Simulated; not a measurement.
# Boron (R-3m, 12 atoms a cell): converging the G0W0 gap, part 2 of 2

Wanted: a G0W0 gap for Boron (R-3m, 12 atoms a cell) that is converged in bands and cutoff, or an estimate of the limit.

G0W0 on LDA, plane waves, PAW. Known limits of the many-body steps: not at the basis limit.

So far. Step 4 (564 empty bands, screening to 200 eV): Against the run with 4×4×4 mesh, 262 empty bands, screening to 120 eV, the gap moves by +0.06 eV.

### Step 5. Changing the frequency model: 4×4×4 mesh, 564 empty bands, screening to 200 eV, plasmon pole

A plasmon pole stands in for the full frequency dependence of the screening; this run shows what that costs in accuracy.

File input.yaml:

```yaml
crystal:
  lattice:
    - [2.45895, 1.4196754444, 4.1935]
    - [-2.45895, 1.4196754444, 4.1935]
    - [0.0, -2.8393508888, 4.1935]
  atoms:
    - { symbol: B, position: [0.01019, 0.65361, 0.01019] }
    - { symbol: B, position: [0.01019, 0.01019, 0.65361] }
    - { symbol: B, position: [0.65361, 0.01019, 0.01019] }
    - { symbol: B, position: [0.98981, 0.34639, 0.98981] }
    - { symbol: B, position: [0.34639, 0.98981, 0.98981] }
    - { symbol: B, position: [0.98981, 0.98981, 0.34639] }
    - { symbol: B, position: [0.22118, 0.6306, 0.22118] }
    - { symbol: B, position: [0.22118, 0.22118, 0.6306] }
    - { symbol: B, position: [0.6306, 0.22118, 0.22118] }
    - { symbol: B, position: [0.77882, 0.3694, 0.77882] }
    - { symbol: B, position: [0.3694, 0.77882, 0.77882] }
    - { symbol: B, position: [0.77882, 0.77882, 0.3694] }
kpoints:
  mp_grid: { grid: [4, 4, 4] }
hamiltonian:
  xc: lda
scf:
  occupations: { method: fixed }
gw:
  n_empty_bands: 564
  ecut_chi: 200.0
  qp_bands: [v4, c4]
  qp_kpoints: band_edges
  screening: { model: godby_needs }
```

Started as:

```bash
$ dft run input.yaml --threads 3 --pin off --max-ram 64512MiB --backend cuda --events-out ev --progress --plain --runs-dir out --devices 1 --max-vram 24GiB  # rebuilt from the run's record
```

Numbers of over 12 decimals in the logs are rounded to 6 here.

The program printed:

```text
GPUs: using 1 of 1 available (devices: 1).
[...]
GPU FFT provider: cuFFT
GPU libraries: cuBLAS 13.8.2, cuFFT 12.4.0, cuSOLVER 12.3.4
Crystal: 12 atoms, lattice volume = 87.835 Å³
Basis set: ecut = 420 eV, 1731 PW (Γ)
Bands: 30, of which v1, the nominal top of the filled ones, is band 18 counted from 1 (17 counted from 0)
Symmetry: 12 space group operations
[...]
k-points: 13 of 64
[...]
0    22     13.4095    -8.2713    -5.1434   -14.0327  0.7959    14.0294    14.0275  root
[...]
12    19     11.3281    -7.9198    -4.4341   -12.8423  0.8016    11.8176    11.8166  root
    12    20     11.4827    -8.5331    -4.4159   -13.4479  0.8014    11.9828    11.9816  root
    12    21     11.4827    -8.5331    -4.4159   -13.4479  0.8014    11.9828    11.9816  root
    12    22     13.5849    -7.3755    -5.9799   -13.9338  0.7809    14.1656    14.1633  root
[key lines of the parts left out:]
SCF converged after 6 iterations
Free energy (F): -1797.135496 eV
Fermi energy:    8.727306 eV
```

The job ended after 45 s (1 × NVIDIA H100 80GB HBM3 (shared by 3 runs) with 3 threads of AMD EPYC 7R13 (Zen 3), shared host; peak memory 4.5 GiB; 1.7 min of CPU time).

This step gave:

| Item | Value |
| --- | --- |
| bands summed | 582 |
| plasmon-pole fit frequency | 23.77 eV |
| RPA ε∞ on this mesh (eigenvalues) | 7.469, 10.25, 10.25 |
| plane waves in the screening matrix | 549 |
| G0W0 gap on the mesh | 1.904 eV |
| k of the valence top | -0.5, -0.5, -0.5 |
| k of the conduction bottom | 0, 0, 0 |
| starting gap on the mesh | 1.442 eV |
| least direct G0W0 gap on the computed points | 2.281 eV |

Against the run with 4×4×4 mesh, 564 empty bands, screening to 200 eV, the gap moves by −0.03 eV.

### Step 6. Changing the files and raising the bands: 4×4×4 mesh, 836 empty bands, screening to 260 eV, hard PAW files

Other atomic data (hard PAW) test the pseudisation: the cutoff goes from 420 to 710 eV, with the same valence electrons. Bands and screening cutoff change too, so the step is no clean test of the files.

Edit input.yaml of step 5 so:

```diff
@@ -22,2 +22,3 @@
   xc: lda
+  pseudopotentials: { kind: paw, source: dft }
 scf:
@@ -25,6 +26,6 @@
 gw:
-  n_empty_bands: 564
-  ecut_chi: 200.0
+  n_empty_bands: 836
+  ecut_chi: 260.0
   qp_bands: [v4, c4]
   qp_kpoints: band_edges
-  screening: { model: godby_needs }
+  screening: { model: contour_deformation }
```

The program printed:

```text
GPUs: using 1 of 1 available (devices: 1).
[...]
GPU FFT provider: cuFFT
GPU libraries: cuBLAS 13.8.2, cuFFT 12.4.0, cuSOLVER 12.3.4
Crystal: 12 atoms, lattice volume = 87.835 Å³
Basis set: ecut = 710 eV, 3787 PW (Γ)
Bands: 30, of which v1, the nominal top of the filled ones, is band 18 counted from 1 (17 counted from 0)
Symmetry: 12 space group operations
[...]
k-points: 13 of 64
[...]
0    22     13.3941    -8.2640    -5.3151   -14.0206  0.7718    13.8360    13.8356  root
[...]
12    19     11.3127    -7.9179    -4.5422   -12.8373  0.7915    11.6912    11.6899  root
    12    20     11.4670    -8.5265    -4.5386   -13.4394  0.7898    11.8426    11.8413  root
    12    21     11.4670    -8.5265    -4.5386   -13.4394  0.7898    11.8426    11.8413  root
    12    22     13.5709    -7.3573    -6.1363   -13.9128  0.7499    13.9931    13.9900  root
[key lines of the parts left out:]
SCF converged after 8 iterations
Free energy (F): -1796.949921 eV
Fermi energy:    8.709612 eV
```

Elapsed: 39 s, on 1 × NVIDIA H100 80GB HBM3 (shared by 3 runs) with 3 threads; peak memory 3.4 GiB.

Numbers from this step:

* bands summed: 854
* RPA ε∞ on this mesh (eigenvalues): 7.465, 10.25, 10.25
* plane waves in the screening matrix: 863
* G0W0 gap on the mesh: 1.954 eV
* k of the valence top: -0.5, -0.5, -0.5
* k of the conduction bottom: 0, 0, 0
* starting gap on the mesh: 1.444 eV
* least direct G0W0 gap on the computed points: 2.326 eV

Against the run with 4×4×4 mesh, 564 empty bands, screening to 200 eV, the gap moves by +0.02 eV.

### Step 7. Side by side

Times are wall times on 1 × NVIDIA H100 80GB HBM3 (shared by 3 runs) with 3 threads of AMD EPYC 7R13 (Zen 3), shared host, good to a factor of about two.

```tsv
mesh	files	frequency	bands summed	cutoff (eV)	start (eV)	G0W0 (eV)	time	host memory (GiB)
4×4×4	default PAW	contour deformation	110	60	1.442	1.718	4 s	1.1
4×4×4	default PAW	contour deformation	280	120	1.442	1.868	6.3 s	1.3
4×4×4	default PAW	contour deformation	582	200	1.442	1.932	19 s	2.0
4×4×4	default PAW	plasmon pole	582	200	1.442	1.904	45 s	4.5
4×4×4	hard PAW	contour deformation	854	260	1.444	1.954	39 s	3.4
```

The parts of the quasiparticle energy at the two band edges (eV; QP = start + Σx + Σc − Vxc):

```tsv
run	edge	start	Σx	Σc	Vxc	Z	QP
110 bands	valence top	8.73	-15.38	1.32	-14.57	0.80	9.23
110 bands	conduction bottom	10.17	-8.19	-3.27	-12.24	0.81	10.95
280 bands	valence top	8.73	-15.38	0.78	-14.57	0.79	8.70
280 bands	conduction bottom	10.17	-8.19	-3.66	-12.24	0.81	10.56
582 bands	valence top	8.73	-15.38	0.57	-14.57	0.79	8.49
582 bands	conduction bottom	10.17	-8.19	-3.80	-12.24	0.80	10.42
```

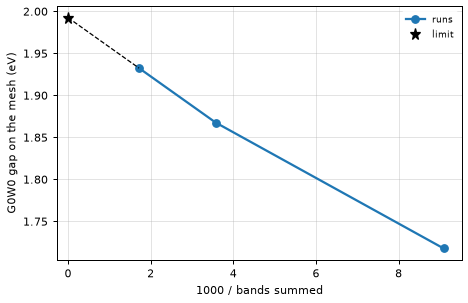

The gap against one over the number of bands; the dashed line carries the two highest rungs to the limit.

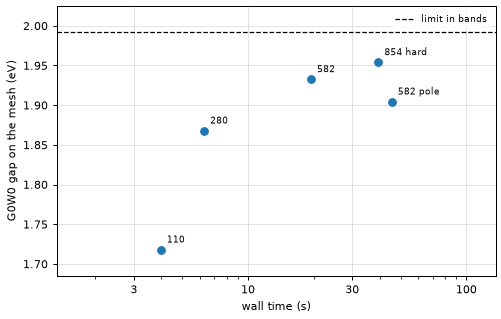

Result against wall time.

### Step 8. Outcome

| Item | Value |
| --- | --- |
| 110 bands, 60 eV | 1.718 eV |
| 280 bands, 120 eV | 1.868 eV |
| 582 bands, 200 eV | 1.932 eV |
| estimated limit in bands and cutoff | 1.99 eV |
| mesh and start | 4×4×4, LDA |

**Reading.** A line in one over the bands through the two highest rungs gives 1.99 eV, +0.06 eV from the top rung; the pair below gives 1.96 eV, in fair agreement. The rungs stand 0.27 eV (110 bands), 0.12 eV (280 bands) and 0.06 eV (582 bands) from it. From 110 to 582 bands the gap moves by +0.21 eV while the time grows 4.9-fold. Σc changes by −0.75 eV at the valence top and −0.53 eV at the conduction bottom, so the levels themselves move more than the gap between them. The plasmon-pole model gives −0.03 eV against contour deformation, 6 % of the correction, and saved no time in this program. With hard PAW files and 854 bands the gap is 1.95 eV; the line for the default PAW files gives 1.95 eV at that count, a difference of +0.002 eV that holds the line's own error too. The cheapest rung within 0.1 eV of this estimate is that with 582 bands (19 s).

[Paths, hosts, dates, memory and timing lines, banners, echoed tables and standing remarks are left out of the program output.]

[Logs are printed without paths, hosts, clocks, repeated set-up lines and the standing remarks that a program may print on its own settings, such as how far it seeks lower states.]

[Runs of the session that timed out or met a known fault of the program may be left out.]

[Cells called generated may have been cut or substituted from an entry of the Crystallography Open Database or the Materials Project.]

[Hosts, paths, dates, database ids (printed as entryN), source tags and the programs' standing remarks are cut or masked in the printed files.]
